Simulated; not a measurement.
PbO₂: field-gradient calculation (part 1 of 2)

PbO₂ (12 atoms in the cell), computed with DFT, PBE, plane waves, PAW, no spin polarisation.

Figures and captions count atoms from 1; the log counts them from 0 in places.

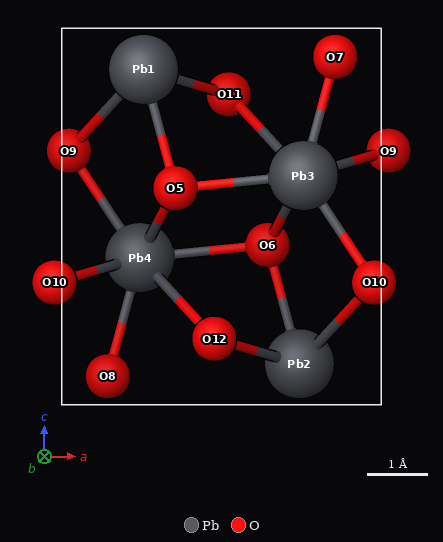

The input geometry (ball-and-stick view of the cell of the calculation, along the b axis; atoms are numbered from 1 in the order of the input).

Input file
```yaml
crystal:
  lattice:
    - [5.343, 0.0, 0.0]
    - [0.0, 3.295, 0.0]
    - [0.0, 0.0, 6.29]
  atoms:
    - { symbol: Pb, position: [0.2560806978, 0.25, 0.8910841497] }
    - { symbol: Pb, position: [0.7439193022, 0.75, 0.1089158503] }
    - { symbol: Pb, position: [0.7560806978, 0.25, 0.6089158503] }
    - { symbol: Pb, position: [0.2439193022, 0.75, 0.3910841497] }
    - { symbol: O, position: [0.3556821709, 0.25, 0.5754162028] }
    - { symbol: O, position: [0.6443178291, 0.75, 0.4245837972] }
    - { symbol: O, position: [0.8556821709, 0.25, 0.9245837972] }
    - { symbol: O, position: [0.1443178291, 0.75, 0.0754162028] }
    - { symbol: O, position: [0.0227249573, 0.75, 0.6752716849] }
    - { symbol: O, position: [0.9772750427, 0.25, 0.3247283151] }
    - { symbol: O, position: [0.5227249573, 0.75, 0.8247283151] }
    - { symbol: O, position: [0.4772750427, 0.25, 0.1752716849] }
kpoints:
  mp_grid: { grid: [6, 10, 5] }
scf:
  occupations: { method: fermi_dirac, width: 0.05 }
  algorithm: density_mixing
hamiltonian:
  xc: pbe
  pseudopotentials: { kind: paw, frozen_core: stored }
output:
  forces: true
  stress: true
  populations: true
  efg: { quadrupole_moments_barn: { O: -0.02558 } }
  write_density: true
  write_potential: true
  elf: true
  volumetric_format: npy
basis:
  ecutrho_ratio: 9
```

Run on 1 thread of Intel Xeon (Sapphire Rapids), 64 GiB of memory available, shared host.

Launched with:
```bash
dft run input.yaml --threads 1 --pin off --max-ram 3072MiB --backend cpu --events-out ev --progress --plain --runs-dir out
```

Output
```
Pb: output.efg is read without spin–orbit coupling, which moves field gradients at and beside such atoms by some per cent and up to a factor of two; PAW files take it under magnetization.noncollinear and magnetization.spin_orbit
Engine: dft, x86_64-unknown-linux-gnu
Pseudopotentials: kind: paw
Pseudopotential: Pb, paw, valence charge 14, recommended cutoff 420 eV (normal), Pb.paw
Pseudopotential: O, paw, valence charge 6, recommended cutoff 420 eV (normal), O.paw
Functional definition: PBE
  parameter kappa = 0.804
  parameter beta = 0.06672455060314922
  exchange = pbe_x(kappa = kappa, mu = beta*pi^2/3)
  correlation = pbe_c(beta = beta)
Crystal: 12 atoms, lattice volume = 110.737 Å³
Basis set: ecut = 420 eV, 2187 PW (Γ), exchange–correlation on 108×72×128 points (8 copies of the dense FFT grid, shifted against one another)
Bands: 64, of which v1, the nominal top of the filled ones, is band 52 counted from 1 (51 counted from 0)
Symmetry: 8 space group operations
Space group: Pnma (ITA 62), of the structure as read, at distance tolerance 4.8e-5 Å
k-points: 72 of 300
Non-local potential: Pb, projectors of the file, l = 0: 2, l = 1: 2, l = 2: 2, l = 3: 2
Non-local potential: O, projectors of the file, l = 0: 2, l = 1: 2, l = 2: 1
PAW form: soft (Blöchl's): semilocal exchange-correlation on the pseudo side does not see the compensation charge
PAW one-centre angular grid: Pb, 590 points (default); XC on 64 Gauss nodes
PAW one-centre angular grid: O, 110 points (default); XC on 64 Gauss nodes
Initial density: superposition of atomic densities (neutral atoms: chi_scale 0, normalization atom), corrected by the library's trained network
Initial wavefunctions: pseudopotential atomic-orbital guess
Functional: x = pbe(κ = 0.804, μ = 0.2195149727645171), c = pbe(β = 0.06672455060314922)
SCF iter   1: F=—  HF=-52146.073480 eV  |F-HF|=—  |Δ(HF+E_count)|=         —  Δρ=6.83e-3  dr2=3.18e-2  ethr=1.77e-3  ⟨swp⟩=8.9  Hψ=25217  notcnv=0  defer=114
preconditioner: auto → Resta (q_TF=auto, 2.700 Å⁻¹)  ε∞=4.9  [insulator: Δε(μ)=0.787 eV  Ē_g=18.256 eV  σ=0.050 eV  W_gap=0.94  n_scr=38 (ndim 8)  ℏωp=36.0 eV  f_vac=0.000  D(μ)=0.13/eV (n_scr^D=0)  ε∞_Penn≈4.9]
SCF iter   2: F=—  HF=-52146.067754 eV  |F-HF|=—  |Δ(HF+E_count)|=   5.73e-3  Δρ=3.70e-3  dr2=9.06e-3  ethr=3.06e-5  ⟨swp⟩=2.3  Hψ=9175  notcnv=0  defer=411
SCF iter   3: F=—  HF=-52146.067165 eV  |F-HF|=—  |Δ(HF+E_count)|=   5.89e-4  Δρ=7.55e-4  dr2=2.62e-4  ethr=8.72e-6  ⟨swp⟩=3.2  Hψ=9802  notcnv=0  defer=411
SCF iter   4: F=—  HF=-52146.067164 eV  |F-HF|=—  |Δ(HF+E_count)|=   1.42e-6  Δρ=2.69e-4  dr2=6.23e-5  ethr=2.52e-7  ⟨swp⟩=2.6  Hψ=8392  notcnv=0  defer=411
SCF iter   5: F=—  HF=-52146.067125 eV  |F-HF|=—  |Δ(HF+E_count)|=   3.86e-5  Δρ=5.11e-5  dr2=2.56e-6  ethr=5.99e-8  ⟨swp⟩=3.4  Hψ=8609  notcnv=0  defer=411
SCF iter   6: F=-52146.067125 eV  HF=-52146.067125 eV  |F-HF|=1.44e-9  |Δ(HF+E_count)|=   1.31e-7  Δρ=1.06e-5  dr2=8.09e-8  ethr=9.62e-11  ⟨swp⟩=21.0  Hψ=55776  notcnv=0
SCF 1 converged in 6 iterations: F = -52146.067125 eV  dr2 = 8.09e-8
  greatest PAW one-centre occupation: 0.988 electrons in one spin orbital (limit 2), on the Pb atom at site 3 (counted from 0), in its partial waves of l = 2
```

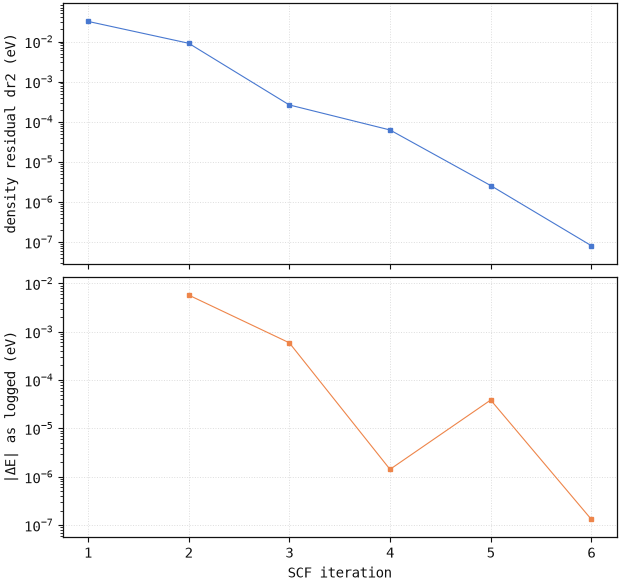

Convergence of the self-consistent field: density residual dr2 and size of the energy change against the SCF iteration. The residual falls at every step.

```
SCF converged after 6 iterations
Free energy (F): -52146.067125 eV
Harris-Foulkes:  -52146.067125 eV  (|F-HF|=1.44e-9)
Internal energy: -52146.065193 eV  (E = F + TS)
E sigma→0 (E₀):  -52146.066159 eV
Entropy (-TS):   -0.001933 eV (-0.161 meV/atom)
Fermi energy:    16.217604 eV
--- Per-component energies (eV) ---
  E_band       = 606.866219
  E_kinetic    = 2643.278227
  E_local      = -4138.114241  (includes V_loc(G=0)·N_el)
  E_nonlocal   = 1819.991795
  E_hartree    = 1648.376377
  E_xc         = -1471.926455
  E_vxc        = -1287.081328  (∫ρ·V_xc dr)
  E_paw        = -42955.028708  (= ΣΔE_a)
  E_vpaw       = -1727.947313  (= ΣTr[D̂ρ^β])
  E_aug_tail   = 0.000343  (compensation charges beyond the density's cutoff)
  E_ewald      = -9692.642531
  E_smearing   = -0.001933  (= −TS)
  E_closure    = -0.000000  (closes the sum)
  Σ components = -52146.067125   (vs F -52146.067125, Δ=0.00e0)
--- Forces (eV/Å), atoms counted from 1 ---
  atom   1  Pb     0.01351984    -0.00000000     0.01905067
  atom   2  Pb    -0.01351984    -0.00000000    -0.01905067
  atom   3  Pb     0.01351984    -0.00000000    -0.01905067
  atom   4  Pb    -0.01351984    -0.00000000     0.01905067
  atom   5  O      0.01557237     0.00000000    -0.00629958
  atom   6  O     -0.01557237     0.00000000     0.00629958
  atom   7  O      0.01557237     0.00000000     0.00629958
  atom   8  O     -0.01557237     0.00000000    -0.00629958
  atom   9  O     -0.00569097     0.00000000    -0.01813713
  atom  10  O      0.00569097     0.00000000     0.01813713
  atom  11  O     -0.00569097     0.00000000     0.01813713
  atom  12  O      0.00569097     0.00000000    -0.01813713
  max |Σ_I F_I| component: 6.94e-18 eV/Å
--- Stress (GPa, compression-positive) ---
       74.288223       0.000000       0.000000
        0.000000      74.810591       0.000000
        0.000000       0.000000      76.591405
  P = ⅓ Tr σ = 75.2301 GPa (752.301 kbar)
--- PAW observables at the nuclei: V_zz in 10²¹ V/m², potentials from the cell's mean, atoms counted from 1 ---
  atom   1  Pb V_zz =   -13.030273   η = 0.4137   by run symmetry: allowed
            electrostatic potential = -17490.040917 V   contact ρ = none
  atom   2  Pb V_zz =   -13.030273   η = 0.4137   by run symmetry: allowed
            electrostatic potential = -17490.040917 V   contact ρ = none
  atom   3  Pb V_zz =   -13.030273   η = 0.4137   by run symmetry: allowed
            electrostatic potential = -17490.040917 V   contact ρ = none
  atom   4  Pb V_zz =   -13.030273   η = 0.4137   by run symmetry: allowed
            electrostatic potential = -17490.040917 V   contact ρ = none
  atom   5  O  V_zz =    +3.138638   η = 0.2393   by run symmetry: allowed   C_q = -1.9413 MHz
            electrostatic potential = -636.904787 V   contact ρ = none
  atom   6  O  V_zz =    +3.138638   η = 0.2393   by run symmetry: allowed   C_q = -1.9413 MHz
            electrostatic potential = -636.904787 V   contact ρ = none
  atom   7  O  V_zz =    +3.138638   η = 0.2393   by run symmetry: allowed   C_q = -1.9413 MHz
            electrostatic potential = -636.904787 V   contact ρ = none
  atom   8  O  V_zz =    +3.138638   η = 0.2393   by run symmetry: allowed   C_q = -1.9413 MHz
            electrostatic potential = -636.904787 V   contact ρ = none
  atom   9  O  V_zz =    +1.591791   η = 0.7769   by run symmetry: allowed   C_q = -0.9846 MHz
            electrostatic potential = -637.360593 V   contact ρ = none
  atom  10  O  V_zz =    +1.591791   η = 0.7769   by run symmetry: allowed   C_q = -0.9846 MHz
            electrostatic potential = -637.360593 V   contact ρ = none
  atom  11  O  V_zz =    +1.591791   η = 0.7769   by run symmetry: allowed   C_q = -0.9846 MHz
            electrostatic potential = -637.360593 V   contact ρ = none
  atom  12  O  V_zz =    +1.591791   η = 0.7769   by run symmetry: allowed   C_q = -0.9846 MHz
            electrostatic potential = -637.360593 V   contact ρ = none
--- Band table (eV; the first three rows and the last of 72) ---
  k-point 0: bands = ["-5.0887", "-3.6734", "-3.3674", "-2.8675", "-2.2263", "-2.0013", "-1.7144", "-1.6097", "0.1154", "0.1205", "0.1814", "0.1892", "0.2720", "0.3091", "0.3878", "0.4699", "0.5160", "0.6552", "0.7781", "0.7876", "0.8588", "0.9071", "1.0797", "1.2135", "1.8770", "2.2134", "2.4680", "2.6571", "7.2913", "7.3693", "8.2029", "10.3509", "10.8447", "11.9297", "12.0656", "12.1037", "12.7668", "13.1453", "13.4694", "13.5583", "13.8340", "14.5399", "14.6992", "14.8067", "14.8457", "14.9676", "15.0723", "15.0726", "15.1667", "15.3652", "15.5015", "15.5255", "15.8860", "18.9431", "20.0681", "21.0076", "24.3712", "24.4654", "25.8725", "26.5223", "26.5705", "26.9992", "27.3051", "27.7659"]
  k-point 1: bands = ["-4.9836", "-3.8557", "-3.3218", "-2.9226", "-2.1569", "-1.9769", "-1.7298", "-1.6567", "0.0816", "0.1522", "0.1602", "0.2157", "0.2998", "0.3458", "0.3576", "0.4707", "0.4978", "0.6398", "0.6903", "0.7644", "0.8386", "0.9000", "1.0629", "1.5254", "1.7820", "2.2241", "2.4714", "2.6287", "6.9173", "8.0043", "8.2656", "10.5264", "10.8935", "11.7136", "11.8311", "12.3440", "12.5671", "12.6678", "13.5345", "13.5809", "13.6975", "14.2266", "14.5199", "14.6476", "14.7936", "14.8238", "15.0402", "15.1332", "15.3310", "15.3481", "15.5240", "15.5803", "17.0155", "19.0297", "20.1258", "20.7553", "24.4155", "24.4264", "26.1083", "26.3288", "26.4100", "27.0967", "27.1208", "27.2080"]
  k-point 2: bands = ["-4.6875", "-4.2659", "-3.2026", "-3.0528", "-2.0026", "-1.9231", "-1.7832", "-1.7730", "0.0720", "0.1007", "0.2113", "0.2845", "0.2862", "0.3798", "0.3812", "0.4420", "0.5131", "0.5585", "0.5766", "0.6844", "0.8489", "0.8791", "1.2834", "1.5575", "1.9067", "2.1492", "2.5085", "2.5691", "7.0331", "7.5096", "9.5976", "10.8711", "11.0196", "11.3674", "11.3695", "11.7427", "12.0601", "12.3471", "13.2813", "13.7052", "13.8686", "14.1960", "14.4513", "14.6627", "14.6849", "14.7615", "15.0949", "15.2640", "15.2856", "15.3806", "15.5441", "15.5523", "18.3790", "19.1068", "20.1271", "20.2297", "24.3441", "24.4154", "26.3615", "26.3816", "26.3895", "26.6737", "26.9719", "27.2316"]
  k-point 71: bands = ["-3.4008", "-3.4008", "-3.4008", "-3.4008", "-2.2077", "-2.2077", "-2.2077", "-2.2077", "0.3504", "0.3504", "0.3504", "0.3504", "0.4866", "0.4866", "0.4866", "0.4866", "0.8002", "0.8002", "0.8002", "0.8002", "1.2872", "1.2872", "1.2872", "1.2872", "2.5066", "2.5066", "2.5066", "2.5066", "7.6145", "7.6145", "7.6145", "7.6145", "10.7337", "10.7337", "10.7337", "10.7337", "12.5465", "12.5465", "12.5465", "12.5465", "13.3998", "13.3998", "13.3998", "13.3998", "15.2639", "15.2639", "15.2639", "15.2639", "15.7242", "15.7242", "15.7242", "15.7242", "19.8692", "19.8692", "19.8692", "19.8692", "25.5351", "25.5351", "25.5351", "25.5351", "27.2792", "27.2792", "27.2792", "27.2792"]
--- Löwdin populations: 12 sites ---
  site symbol       q [e]
     0     Pb     12.3549
     1     Pb     12.3549
     2     Pb     12.3549
     3     Pb     12.3549
     4      O      6.6928
     5      O      6.6928
     6      O      6.6928
     7      O      6.6928
     8      O      6.7709
     9      O      6.7709
    10      O      6.7709
    11      O      6.7709
  spilling = 0.006977 (of n_electrons = 104.000000)
```

The run behind this (12 atoms in its input) took 32 s (wall time) on one thread of Intel Xeon Platinum 8488C (Sapphire Rapids). The machine was shared, and the program was a development build.
